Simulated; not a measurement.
# NaH2+ (triplet): one geometry, many settings at scale of all distances = 1.741

Aim: run NaH2+ (triplet) at one geometry under a spread of methods and options, and see what each costs and gives.

The runs use an electronic-structure code, Gaussian basis; the settings change from run to run.

21 further runs of the same task are left out: 21 that didn't finish. Runs told in other sessions of the task aren't counted.

## (1) The geometry

The geometry derives from a PBE0/def2-TZVP stationary point (not a proven minimum). All distances are scaled together.

3 atoms, charge 1, spin multiplicity 3.

Atoms are counted from 1 here; the program's logs count them from 0.

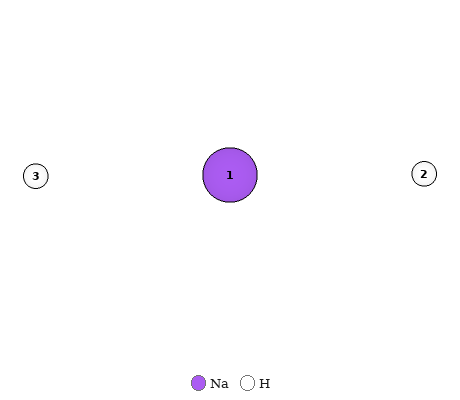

The geometry (sodium purple, hydrogen white); atoms are numbered from 1 in the order of the file.

## (2) CCSD(T) on UHF/def2-TZVP

in.yaml reads:

```yaml
crystal:
  periodic: [false, false, false]
  atoms:
    - {symbol: Na, position_ang: [0.000000, 0.000000, 0.000000]}
    - {symbol: H, position_ang: [0.000000, 0.000000, -4.574303]}
    - {symbol: H, position_ang: [0.000000, 0.000000, 4.574303]}
basis:
  gaussian: {orbitals: def2-TZVP, point_charges: [{charge: 0.50, position_ang: [3.095, 0.672, 0.705]}]}
total_charge: 1
magnetization: {spin_polarized: true, initial_magnetization: 2}
correlation: {method: ccsd_t, electrons: all}
```

Run with:

```
$ dft run in.yaml --threads 1 --pin off --events-out ev --progress --plain --max-ram 2393MiB
```

Output:

```text
Functional definition: HF
  name "HF"
  cite "Fock, Z. Phys. 61, 126 (1930) doi:10.1007/BF01340294"
  parent pbe
  exchange = exact_x
  correlation = 0
383 factors; integrals over basis functions are off by at most 4.3e-4 eV
mean field evaluation 1: about -4424.1904 eV, gradient 2.2e0 eV
mean field evaluation 2: about -4424.1904 eV, gradient 2.2e0 eV
mean field evaluation 4: about -4424.2691 eV, gradient 1.5e-1 eV
mean field evaluation 8: about -4424.2692 eV, gradient 1.4e-6 eV
mean field -4424.26915837 eV, -162.5888926928 hartree, gradient 1.5e-6 eV, S^2 2.000000; 0 other end points of the search recorded, 0 dependent functions left out
reference -4424.26915837 eV, -162.5888926928 hartree; 7, 5 occupied and 37, 39 virtual orbitals, 383 factors
second order -4.36804005 eV of doubles, -0.00000000 eV of singles
cycle   1  -4.45414686 eV  change   -8.6e-2 eV  update   2.3e-2
cycle   2  -4.49429563 eV  change   -4.0e-2 eV  update   3.1e-3
cycle   3  -4.49777015 eV  change   -3.5e-3 eV  update   1.1e-3
cycle   4  -4.49754379 eV  change    2.3e-4 eV  update   1.0e-4
cycle   5  -4.49749990 eV  change    4.4e-5 eV  update   2.5e-5
cycle   6  -4.49749806 eV  change    1.8e-6 eV  update   3.1e-6
perturbative correction -0.05276436 eV, -0.0019390545 hartree
Total energy: -4428.81942079 eV, -162.7561117523 hartree
```

Wall time 0.57 s (1 thread of INTEL XEON PLATINUM 8581C at 2.10GHz, shared host).

From the report: ⟨S²⟩ of the determinant 2.000 (pure triplet: 2.00); correlation -4.5503 eV; T1 0.005; largest double amplitude 0.03.

## (3) CCSD on UHF/6-31++G**

in.yaml reads:

```yaml
crystal:
  periodic: [false, false, false]
  atoms:
    - {symbol: Na, position_ang: [0.000000, 0.000000, 0.000000]}
    - {symbol: H, position_ang: [0.000000, 0.000000, -4.574303]}
    - {symbol: H, position_ang: [0.000000, 0.000000, 4.574303]}
basis:
  gaussian: {orbitals: "6-31++G**"}
total_charge: 1
magnetization: {spin_polarized: true, initial_magnetization: 2}
correlation: {method: ccsd, electrons: outside_noble_gas, diis_vectors: 1}
scf: {lower_state_search: full}
output: {forces: true}
```

Same command.

Output, shortened:

```text
Functional definition: HF
  name "HF"
  cite "Fock, Z. Phys. 61, 126 (1930) doi:10.1007/BF01340294"
  parent pbe
[...]
301 factors; integrals over basis functions are off by at most 5.4e-4 eV
[...]
mean field -4426.12573378 eV, -162.6571205808 hartree, gradient 8.3e-7 eV, S^2 2.000000; 3 other end points of the search recorded, 0 dependent functions left out
5 core orbitals not correlated: weight in the atoms' cores, before any rotation towards them, 1.000 or more for the frozen orbitals, at most 0.000 for the correlated occupied ones
reference -4426.12573378 eV, -162.6571205808 hartree; 2, 0 occupied and 28, 30 virtual orbitals, 301 factors
second order -0.00000056 eV of doubles, -0.00000000 eV of singles
cycle   1  -0.00000069 eV  change   -1.3e-7 eV  update   2.8e-5
[...]
cycle   3  -0.00000074 eV  change   5.6e-10 eV  update   2.9e-7
[...]
Total energy: -4426.12573452 eV, -162.6571206078 hartree
Atom 0 at     0.000000     0.000000     0.000000 Å, force    -0.000000    -0.000000    -0.000000 eV/Å
Atom 1 at     0.000000     0.000000    -4.574303 Å, force     0.000000     0.000000     0.004735 eV/Å
Atom 2 at     0.000000     0.000000     4.574303 Å, force     0.000000    -0.000000    -0.004735 eV/Å
Dipole moment:    -0.000000     0.000000    -0.000000 e Å
```

Wall time 0.39 s (1 thread of INTEL XEON PLATINUM 8581C at 2.10GHz, shared host).

From the report: ⟨S²⟩ of the determinant 2.000 (pure triplet: 2.00); correlation 0.0000 eV; T1 0.000; largest double amplitude 0.00.

## (4) NEVPT4(SD)(2,4)/def2-mTZVP

in.yaml reads:

```yaml
crystal:
  periodic: [false, false, false]
  atoms:
    - {symbol: Na, position_ang: [0.000000, 0.000000, 0.000000]}
    - {symbol: H, position_ang: [0.000000, 0.000000, -4.574303]}
    - {symbol: H, position_ang: [0.000000, 0.000000, 4.574303]}
basis:
  gaussian: {orbitals: def2-mTZVP}
total_charge: 1
magnetization: {spin_polarized: false, initial_magnetization: 2}
correlation: {method: fic_nevpt4_sd, electrons: outside_noble_gas, active_space: {window: {electrons: 2, orbitals: 4}, states: [{multiplicity: 3, weights: [0.5, 1, 0.5, 1]}], root: 3}}
accuracy: high
scf: {lower_state_search: full}
```

The command is unchanged.

Output, shortened:

```text
Functional definition: HF
  name "HF"
  cite "Fock, Z. Phys. 61, 126 (1930) doi:10.1007/BF01340294"
  parent pbe
[...]
349 factors; integrals over basis functions are off by at most 6.3e-9 eV
[...]
mean field -4426.47697941 eV, -162.6700286196 hartree, gradient 1.6e-8 eV, S^2 2.000000; 1 other end points of the search recorded, 0 dependent functions left out
reference -4426.47697941 eV, -162.6700286196 hartree; 7, 5 occupied and 13, 15 virtual orbitals, 349 factors
state -4426.47503767 eV, -162.6699572620 hartree
state -4418.07347837 eV, -162.3612056523 hartree
state -4418.04310346 eV, -162.3600893951 hartree
state -4415.51854073 eV, -162.2673134257 hartree
state -4426.47503767 eV, -162.6699572620 hartree; corrected -4426.47508953 eV, -162.6699591676 hartree
state -4418.07347837 eV, -162.3612056523 hartree; corrected -4418.07754363 eV, -162.3613550477 hartree
state -4418.04310346 eV, -162.3600893951 hartree; corrected -4418.07409919 eV, -162.3612284670 hartree
state -4415.51854073 eV, -162.2673134257 hartree; corrected -4415.52315242 eV, -162.2674829022 hartree
Total energy: -4415.52315242 eV, -162.2674829022 hartree
```

Run time: 0.33 s. Hardware: 1 thread of INTEL XEON PLATINUM 8581C at 2.10GHz, shared host.

From the report: 16 determinants; active occupations (of the averaged states) 0.83, 0.50, 0.33, 0.33.

## (5) CCSDT(Q)/def2-TZVP

in.yaml reads:

```yaml
crystal:
  periodic: [false, false, false]
  atoms:
    - {symbol: Na, position_ang: [0.000000, 0.000000, 0.000000]}
    - {symbol: H, position_ang: [0.000000, 0.000000, -4.574303]}
    - {symbol: H, position_ang: [0.000000, 0.000000, 4.574303]}
basis:
  gaussian: {orbitals: def2-TZVP, point_charges: [{charge: -1.00, position_ang: [3.242, -0.338, 0.883]}]}
total_charge: 1
magnetization: {spin_polarized: true, initial_magnetization: 2}
hamiltonian: {xc: {name: B3LYP}}
correlation: {method: ccsdt_q, electrons: outside_noble_gas}
output: {forces: true}
```

The command is unchanged.

Output, shortened:

```text
Functional definition: B3LYP
  name "B3LYP"
  cite "Stephens, Devlin, Chabalowski & Frisch, J. Phys. Chem. 98, 11623 (1994) doi:10.1021/j100096a001"
  cite "Becke, Phys. Rev. A 38, 3098 (1988) doi:10.1103/PhysRevA.38.3098"
  cite "Lee, Yang & Parr, Phys. Rev. B 37, 785 (1988) doi:10.1103/PhysRevB.37.785"
  cite "Vosko, Wilk & Nusair, Can. J. Phys. 58, 1200 (1980) doi:10.1139/p80-159"
[...]
605 factors; integrals over basis functions are off by at most 2.4e-7 eV
[...]
mean field -4442.37118658 eV, -163.2541299594 hartree, gradient 4.3e-7 eV, S^2 2.000000; 0 other end points of the search recorded, 0 dependent functions left out
5 core orbitals not correlated: weight in the atoms' cores, before any rotation towards them, 1.000 or more for the frozen orbitals, at most 0.000 for the correlated occupied ones
reference -4430.68089634 eV, -162.8245197172 hartree; 2, 0 occupied and 37, 39 virtual orbitals, 605 factors
second order -0.00000095 eV of doubles, -0.01505281 eV of singles
cycle   1  -0.01877307 eV  change   -3.7e-3 eV  update   6.9e-3
[...]
cycle   6  -0.02030135 eV  change   -6.2e-9 eV  update   3.2e-8
perturbative correction 0.00000000 eV, 0.0000000000 hartree
[...]
Total energy: -4430.70119769 eV, -162.8252657780 hartree
Atom 0 at     0.000000     0.000000     0.000000 Å, force     1.219085    -0.127098     0.331764 eV/Å
Atom 1 at     0.000000     0.000000    -4.574303 Å, force    -0.000111     0.000012     0.002232 eV/Å
Atom 2 at     0.000000     0.000000     4.574303 Å, force     0.000007    -0.000001    -0.002157 eV/Å
Dipole moment:     0.014151    -0.001475     0.001400 e Å
```

Run time: 4.4 s. Hardware: 1 thread of INTEL XEON PLATINUM 8581C at 2.10GHz, shared host.

From the report: ⟨S²⟩ of the determinant 2.000 (pure triplet: 2.00); correlation -0.0203 eV; T1 0.016; largest double amplitude 0.00. The orbitals are Kohn-Sham ones, so correlation energy and T1 don't compare with those on Hartree-Fock orbitals.

## (6) The runs in one table

| level | correlated | functions | energy (eV) | time |
| --- | --- | --- | --- | --- |
| CCSD(T) on UHF/def2-TZVP (beside a point charge) | all | 44 | -4428.8194 | 0.57 s |
| CCSD on UHF/6-31++G** | outside noble gas | 35 | -4426.1257 | 0.39 s |
| NEVPT4(SD)(2,4)/def2-mTZVP (excited root 3 of an average) | outside noble gas | 20 | -4415.5232 | 0.33 s |
| CCSDT(Q)/def2-TZVP (beside a point charge, on B3LYP orbitals) | outside noble gas | 44 | -4430.7012 | 4.4 s |

## (7) Outcome

```
quantity                                                                 value
    runs                                                                     4
quickest     NEVPT4(SD)(2,4)/def2-mTZVP (excited root 3 of an average), 0.33 s
 slowest  CCSDT(Q)/def2-TZVP (beside a point charge, on B3LYP orbitals), 4.4 s
```

**Reading.** Total energies in different bases, with other cores or another treatment of relativity can't be set against each other. CCSDT(Q)/def2-TZVP (beside a point charge, on B3LYP orbitals) took 13 times as long as NEVPT4(SD)(2,4)/def2-mTZVP (excited root 3 of an average); the jobs differ in more than the method.

Hardware used for the timed runs behind this: one thread of Intel Xeon Platinum 8581C. The machines were shared with other jobs. The program was a development build.
